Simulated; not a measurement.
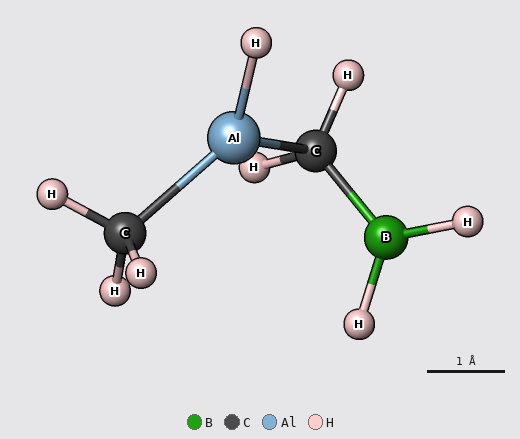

The structure as given in the input (ball-and-stick view, seen at a tilt). Sticks mark near contacts.

C₂H₈AlB: molecular dynamics (part 1 of 2)

C₂H₈AlB, computed with RKS BLYP-d3bj/def2-SVP.

The geometry comes from this level: PBE0-D4/def2-TZVP. Figures and captions count atoms from 1; the log counts them from 0 in places.

Log
```
Functional definition: BLYP
  name "BLYP"
  cite "Becke, Phys. Rev. A 38, 3098 (1988) doi:10.1103/PhysRevA.38.3098"
  cite "Lee, Yang & Parr, Phys. Rev. B 37, 785 (1988) doi:10.1103/PhysRevB.37.785"
  parameter beta = 0.0042
  parameter a = 0.04918
  parameter b = 0.132
  parameter c = 0.2533
  parameter d = 0.349
  exchange = b88_x(beta = beta)
  correlation = lyp_c(a = a, b = b, c = c, d = d)
1127 factors; their error is unknown
mean field evaluation 1: about -9454.0723 eV, gradient 8.0e1 eV
mean field evaluation 2: about -9420.2052 eV, gradient 1.2e2 eV
mean field evaluation 4: about -9470.7562 eV, gradient 1.0e1 eV
mean field evaluation 8: about -9471.0631 eV, gradient 2.8e-1 eV
mean field evaluation 16: about -9471.0202 eV, gradient 1.1e-4 eV
mean field -9471.02016700 eV, -348.0535714492 hartree, gradient 2.0e-5 eV, S^2 0.000000; 0 other end points of the search recorded, 0 dependent functions left out
the calculation of the forces begins
reference -9471.02053624 eV, -348.0535850187 hartree; 19, 19 occupied and 81, 81 virtual orbitals, 1127 factors
md step     0: t =     0.00 fs  T =  1500.0 K  F+E_penalty+E_count = -9471.47200699 eV  E_kin = 1.938900 eV  conserved = -9469.53310701 eV  (27 SCF iters)
these checks for a lower state are left out or cut short: starts, cluster_reference, orbital_swaps, neighbouring_geometries, increment
1127 factors; their error is unknown
mean field -9470.98554381 eV, -348.0522990705 hartree, gradient 7.3e-6 eV, S^2 0.000000; 0 other end points of the search recorded, 0 dependent functions left out
[... from here on the field's lines of each further geometry are left out, up to the last ...]
md step     1: t =     0.50 fs  T =  1473.9 K  F+E_penalty+E_count = -9471.43729254 eV  E_kin = 1.905150 eV  conserved = -9469.53214296 eV  (30 SCF iters, 3 dispersion substeps)
md step     2: t =     1.00 fs  T =  1372.2 K  F+E_penalty+E_count = -9471.30304828 eV  E_kin = 1.773658 eV  conserved = -9469.52939054 eV  (30 SCF iters, 3 dispersion substeps)
md step     3: t =     1.50 fs  T =  1226.4 K  F+E_penalty+E_count = -9471.11123842 eV  E_kin = 1.585306 eV  conserved = -9469.52593246 eV  (30 SCF iters, 3 dispersion substeps)
md step     4: t =     2.00 fs  T =  1076.4 K  F+E_penalty+E_count = -9470.91462726 eV  E_kin = 1.391372 eV  conserved = -9469.52325518 eV  (30 SCF iters, 3 dispersion substeps)
md step     5: t =     2.50 fs  T =   952.9 K  F+E_penalty+E_count = -9470.75418598 eV  E_kin = 1.231780 eV  conserved = -9469.52240622 eV  (30 SCF iters, 3 dispersion substeps)
md step     6: t =     3.00 fs  T =   866.8 K  F+E_penalty+E_count = -9470.64354906 eV  E_kin = 1.120409 eV  conserved = -9469.52313988 eV  (29 SCF iters, 3 dispersion substeps)
md step     7: t =     3.50 fs  T =   810.6 K  F+E_penalty+E_count = -9470.57210568 eV  E_kin = 1.047821 eV  conserved = -9469.52428502 eV  (30 SCF iters, 3 dispersion substeps)
md step     8: t =     4.00 fs  T =   771.1 K  F+E_penalty+E_count = -9470.52168120 eV  E_kin = 0.996769 eV  conserved = -9469.52491266 eV  (30 SCF iters, 3 dispersion substeps)
md step     9: t =     4.50 fs  T =   739.4 K  F+E_penalty+E_count = -9470.48062396 eV  E_kin = 0.955720 eV  conserved = -9469.52490415 eV  (30 SCF iters, 3 dispersion substeps)
md step    10: t =     5.00 fs  T =   713.2 K  F+E_penalty+E_count = -9470.44656376 eV  E_kin = 0.921898 eV  conserved = -9469.52466607 eV  (31 SCF iters, 3 dispersion substeps)
md step    11: t =     5.50 fs  T =   693.5 K  F+E_penalty+E_count = -9470.42112075 eV  E_kin = 0.896465 eV  conserved = -9469.52465548 eV  (29 SCF iters, 3 dispersion substeps)
md step    12: t =     6.00 fs  T =   679.5 K  F+E_penalty+E_count = -9470.40339345 eV  E_kin = 0.878279 eV  conserved = -9469.52511441 eV  (29 SCF iters, 3 dispersion substeps)
md step    13: t =     6.50 fs  T =   665.7 K  F+E_penalty+E_count = -9470.38648180 eV  E_kin = 0.860498 eV  conserved = -9469.52598362 eV  (30 SCF iters, 3 dispersion substeps)
md step    14: t =     7.00 fs  T =   643.5 K  F+E_penalty+E_count = -9470.35860599 eV  E_kin = 0.831731 eV  conserved = -9469.52687544 eV  (30 SCF iters, 3 dispersion substeps)
md step    15: t =     7.50 fs  T =   605.0 K  F+E_penalty+E_count = -9470.30919654 eV  E_kin = 0.782086 eV  conserved = -9469.52711085 eV  (31 SCF iters, 3 dispersion substeps)
md step    16: t =     8.00 fs  T =   551.6 K  F+E_penalty+E_count = -9470.23899617 eV  E_kin = 0.713009 eV  conserved = -9469.52598732 eV  (30 SCF iters, 3 dispersion substeps)
md step    17: t =     8.50 fs  T =   499.9 K  F+E_penalty+E_count = -9470.16961619 eV  E_kin = 0.646184 eV  conserved = -9469.52343179 eV  (31 SCF iters, 3 dispersion substeps)
md step    18: t =     9.00 fs  T =   481.3 K  F+E_penalty+E_count = -9470.14281560 eV  E_kin = 0.622112 eV  conserved = -9469.52070361 eV  (28 SCF iters, 3 dispersion substeps)
md step    19: t =     9.50 fs  T =   526.4 K  F+E_penalty+E_count = -9470.20047787 eV  E_kin = 0.680465 eV  conserved = -9469.52001254 eV  (30 SCF iters, 3 dispersion substeps)
the calculation of the forces begins
reference -9469.90319769 eV, -348.0125235843 hartree; 19, 19 occupied and 81, 81 virtual orbitals, 1127 factors
1127 factors; their error is unknown
mean field evaluation 192: about -9469.9028 eV, gradient 1.0e-2 eV
mean field -9469.90282512 eV, -348.0125098924 hartree, gradient 8.6e-6 eV, S^2 0.000000; 1 other end points of the search recorded, 0 dependent functions left out
the calculation of the forces begins
reference -9469.90319769 eV, -348.0125235843 hartree; 19, 19 occupied and 81, 81 virtual orbitals, 1127 factors
md step    20: t =    10.00 fs  T =   642.1 K  F+E_penalty+E_count = -9470.35252381 eV  E_kin = 0.829981 eV  conserved = -9469.52254319 eV  (28 SCF iters, 3 dispersion substeps)
```

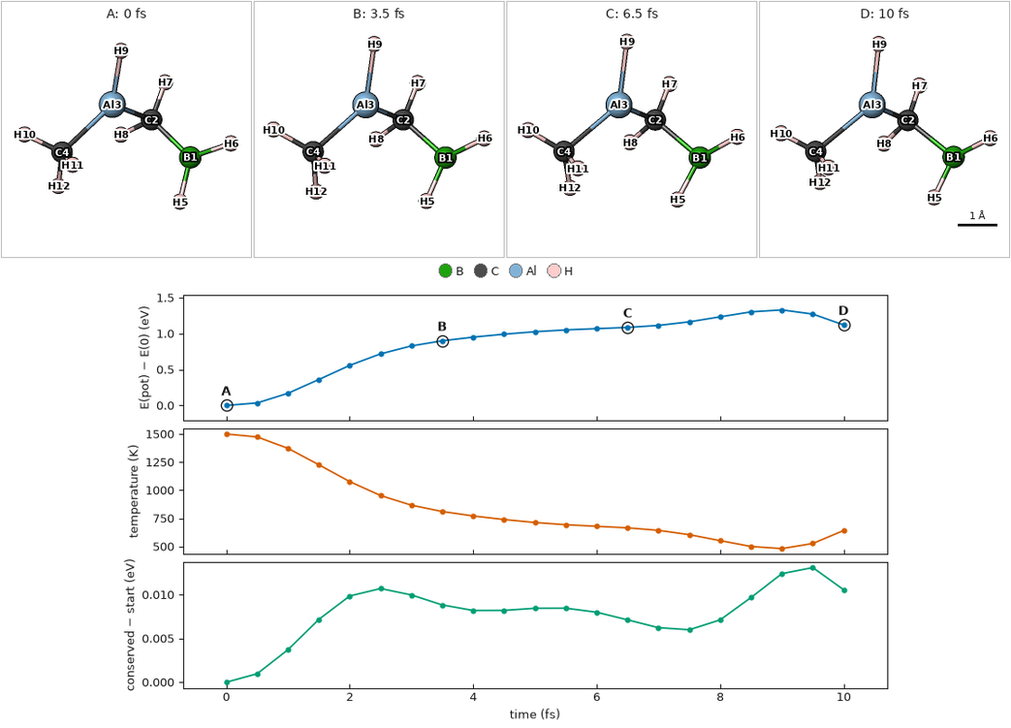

Frames of the molecular dynamics (ball-and-stick, seen at a tilt) above the curves, on which the letters mark them. The trajectory kept here has 21 frames over 10 fs. The temperature starts at 1500 K, ranges from 481 to 1500 K and averages 609 K over the second half. The potential energy ends 1.119 eV above its first value. The conserved quantity stays within 0.013 eV. After an unweighted best fit of the last frame on the first, the root-mean-square displacement is 0.15 Å.

```
Total energy: -9470.35289639 eV, -348.0290497066 hartree
Atom 0 at    -1.183453     1.733409    -0.211870 Å, force     1.292776    -2.639461     1.126790 eV/Å
Atom 1 at    -1.367922     0.279017     0.421423 Å, force    -0.666438     2.059721    -0.988245 eV/Å
Atom 2 at     0.501536    -0.354501     0.788590 Å, force    -0.697327    -1.083586     0.416153 eV/Å
Atom 3 at     1.446947    -1.367874    -0.667827 Å, force     3.485036     4.263279     3.420981 eV/Å
Atom 4 at    -0.814857     1.533432    -1.339183 Å, force    -0.197618     1.024252    -0.679394 eV/Å
Atom 5 at    -0.907262     2.640074     0.527986 Å, force    -0.377905     0.682275    -0.234097 eV/Å
Atom 6 at    -1.975737     0.249454     1.329511 Å, force     0.042876    -0.163872     0.710016 eV/Å
Atom 7 at    -1.846325    -0.313650    -0.374441 Å, force     0.187523    -0.653913    -0.117592 eV/Å
Atom 8 at     0.662467    -0.502589     2.410926 Å, force     0.403136     0.199915    -0.464636 eV/Å
Atom 9 at     1.766801    -2.313614    -0.386104 Å, force     0.499381    -2.542009     0.326058 eV/Å
Atom 10 at     2.429037    -0.732657    -0.898286 Å, force    -1.271622    -1.072535     0.440921 eV/Å
Atom 11 at     0.897609    -1.192121    -1.482908 Å, force    -2.699818    -0.074067    -3.956954 eV/Å
Dipole moment:     0.141400    -0.120449    -0.079167 e Å
```

Trajectory as extended XYZ (Å, eV, eV/Å), 18 of the 21 frames kept, from step=0 to step=20
```
12
Properties=species:S:1:pos:R:3:forces:R:3 step=0 time_fs=0.0 energy=-9471.47201 temperature=1500.0
B    -1.0731    1.6290   -0.2450   -0.0484   0.0626  -0.0380
C    -1.3792    0.3323    0.4555    0.0834   0.0271   0.0027
Al    0.4433   -0.4043    0.7841    0.0497   0.0093   0.1515
C     1.4544   -1.2367   -0.6542   -0.2048   0.1266   0.2133
H    -0.8661    1.6543   -1.4279    0.0715   0.0171  -0.3777
H    -0.9268    2.6454    0.3780    0.0540   0.3311   0.1931
H    -1.8184    0.3767    1.4547   -0.2136   0.0343   0.4767
H    -1.7948   -0.4748   -0.1596   -0.1789  -0.3632  -0.2937
H     0.9972   -0.3667    2.2717    0.0332   0.0082   0.1001
H     1.7387   -2.2635   -0.4015    0.1542  -0.5043   0.1210
H     2.3910   -0.6917   -0.8199    0.4665   0.2614  -0.0785
H     0.9108   -1.2552   -1.6016   -0.2667  -0.0103  -0.4706
12
Properties=species:S:1:pos:R:3:forces:R:3 step=1 time_fs=0.5 energy=-9471.43729 temperature=1473.9
B    -1.0806    1.6369   -0.2442    0.1031  -0.1733   0.0504
C    -1.3768    0.3278    0.4543   -0.0144   0.2863   0.0354
Al    0.4463   -0.4015    0.7835    0.0639  -0.0593   0.3750
C     1.4567   -1.2425   -0.6538   -1.4058  -0.8820  -0.2398
H    -0.8574    1.6294   -1.4298    0.0193   0.1548  -0.2608
H    -0.9194    2.6434    0.3996    0.0036   0.2899   0.0435
H    -1.8321    0.3734    1.4497   -0.1484   0.0053   0.3914
H    -1.8018   -0.4617   -0.1738   -0.1783  -0.4326  -0.3107
H     0.9808   -0.3754    2.2986   -0.0152   0.0115  -0.1331
H     1.7525   -2.2869   -0.3818   -0.1240   0.1928  -0.1900
H     2.3620   -0.7063   -0.8220    1.4577   0.8006  -0.2301
H     0.8931   -1.2308   -1.6290    0.2385  -0.1942   0.4688
12
Properties=species:S:1:pos:R:3:forces:R:3 step=2 time_fs=1.0 energy=-9471.30305 temperature=1372.2
B    -1.0882    1.6447   -0.2433    0.2681  -0.3900   0.1199
C    -1.3744    0.3234    0.4531   -0.1558   0.4997   0.0705
Al    0.4492   -0.3986    0.7829    0.0688  -0.1318   0.5816
C     1.4588   -1.2484   -0.6534   -2.5401  -1.7739  -0.5031
H    -0.8487    1.6050   -1.4323   -0.0392   0.2946  -0.1206
H    -0.9120    2.6421    0.4212   -0.0510   0.2324  -0.1150
H    -1.8462    0.3701    1.4457   -0.0655  -0.0259   0.2741
H    -1.8093   -0.4496   -0.1888   -0.1547  -0.4583  -0.2926
H     0.9645   -0.3841    2.3253   -0.0523   0.0183  -0.3525
H     1.7660   -2.3100   -0.3626   -0.3618   0.7783  -0.4691
H     2.3365   -0.7190   -0.8246    2.4450   1.3509  -0.4011
H     0.8759   -1.2068   -1.6553    0.6387  -0.3944   1.2079
12
Properties=species:S:1:pos:R:3:forces:R:3 step=4 time_fs=2.0 energy=-9470.91463 temperature=1076.4
B    -1.1031    1.6601   -0.2415    0.6205  -0.7862   0.2255
C    -1.3697    0.3149    0.4506   -0.5466   0.7926   0.0895
Al    0.4551   -0.3929    0.7818    0.0542  -0.2824   0.9278
C     1.4611   -1.2616   -0.6529   -3.8848  -2.7739  -0.6863
H    -0.8316    1.5585   -1.4377   -0.1668   0.5749   0.1824
H    -0.8977    2.6410    0.4634   -0.1679   0.0976  -0.4346
H    -1.8747    0.3632    1.4392    0.1315  -0.0898  -0.0016
H    -1.8252   -0.4286   -0.2207   -0.0363  -0.3910  -0.1483
H     0.9313   -0.4014    2.3756   -0.0919   0.0403  -0.7302
H     1.7900   -2.3493   -0.3280   -0.7003   1.5651  -0.9044
H     2.3050   -0.7336   -0.8330    3.6543   2.0334  -0.6383
H     0.8468   -1.1622   -1.6978    1.1339  -0.7808   2.1183
12
Properties=species:S:1:pos:R:3:forces:R:3 step=5 time_fs=2.5 energy=-9470.75419 temperature=952.9
B    -1.1103    1.6675   -0.2405    0.7975  -0.9730   0.2719
C    -1.3674    0.3109    0.4494   -0.7745   0.8855   0.0566
Al    0.4581   -0.3900    0.7814    0.0377  -0.3570   1.0640
C     1.4611   -1.2689   -0.6529   -3.8145  -2.7092  -0.7560
H    -0.8236    1.5371   -1.4400   -0.2304   0.7106   0.3228
H    -0.8911    2.6408    0.4831   -0.2268   0.0336  -0.5836
H    -1.8886    0.3595    1.4362    0.2329  -0.1199  -0.1333
H    -1.8334   -0.4196   -0.2373    0.0521  -0.3156  -0.0320
H     0.9144   -0.4100    2.3983   -0.0959   0.0544  -0.8835
H     1.7997   -2.3638   -0.3137   -0.8071   1.7802  -1.0603
H     2.3019   -0.7339   -0.8394    3.5679   1.9618  -0.6193
H     0.8361   -1.1424   -1.7119    1.2611  -0.9513   2.3526
12
Properties=species:S:1:pos:R:3:forces:R:3 step=6 time_fs=3.0 energy=-9470.64355 temperature=866.8
B    -1.1174    1.6747   -0.2394    0.9680  -1.1549   0.3187
C    -1.3654    0.3070    0.4483   -1.0061   0.9555  -0.0067
Al    0.4611   -0.3872    0.7811    0.0176  -0.4296   1.1754
C     1.4604   -1.2769   -0.6530   -3.2681  -2.2745  -0.8665
H    -0.8162    1.5175   -1.4415   -0.2905   0.8396   0.4443
H    -0.8851    2.6408    0.5014   -0.2838  -0.0213  -0.7184
H    -1.9019    0.3554    1.4328    0.3280  -0.1472  -0.2465
H    -1.8414   -0.4113   -0.2539    0.1516  -0.2280   0.1010
H     0.8973   -0.4183    2.4189   -0.0911   0.0696  -1.0121
H     1.8074   -2.3740   -0.3020   -0.8783   1.8930  -1.1780
H     2.3073   -0.7295   -0.8473    3.0222   1.6011  -0.4921
H     0.8284   -1.1249   -1.7204    1.3305  -1.1032   2.4810
12
Properties=species:S:1:pos:R:3:forces:R:3 step=7 time_fs=3.5 energy=-9470.57211 temperature=810.6
B    -1.1243    1.6817   -0.2383    1.1276  -1.3319   0.3674
C    -1.3635    0.3034    0.4471   -1.2276   1.0123  -0.0967
Al    0.4640   -0.3845    0.7809   -0.0045  -0.4989   1.2624
C     1.4591   -1.2852   -0.6533   -2.4215  -1.5783  -1.0077
H    -0.8094    1.4999   -1.4419   -0.3450   0.9589   0.5412
H    -0.8797    2.6407    0.5180   -0.3372  -0.0635  -0.8350
H    -1.9144    0.3511    1.4289    0.4116  -0.1710  -0.3339
H    -1.8491   -0.4036   -0.2703    0.2545  -0.1398   0.2397
H     0.8799   -0.4266    2.4371   -0.0788   0.0855  -1.1164
H     1.8130   -2.3796   -0.2930   -0.9169   1.9135  -1.2593
H     2.3200   -0.7212   -0.8564    2.1834   1.0492  -0.2869
H     0.8239   -1.1101   -1.7230    1.3545  -1.2358   2.5252
```

Run time: the run behind this (12 atoms in its input) took 13 s of wall time on 2 threads of AMD EPYC 9R45. Command: `dft run in.yaml --threads 2 --pin off --events-out ev --progress --plain --max-ram 4352MiB`. The host was shared, so the time is rough. The program was a development build.
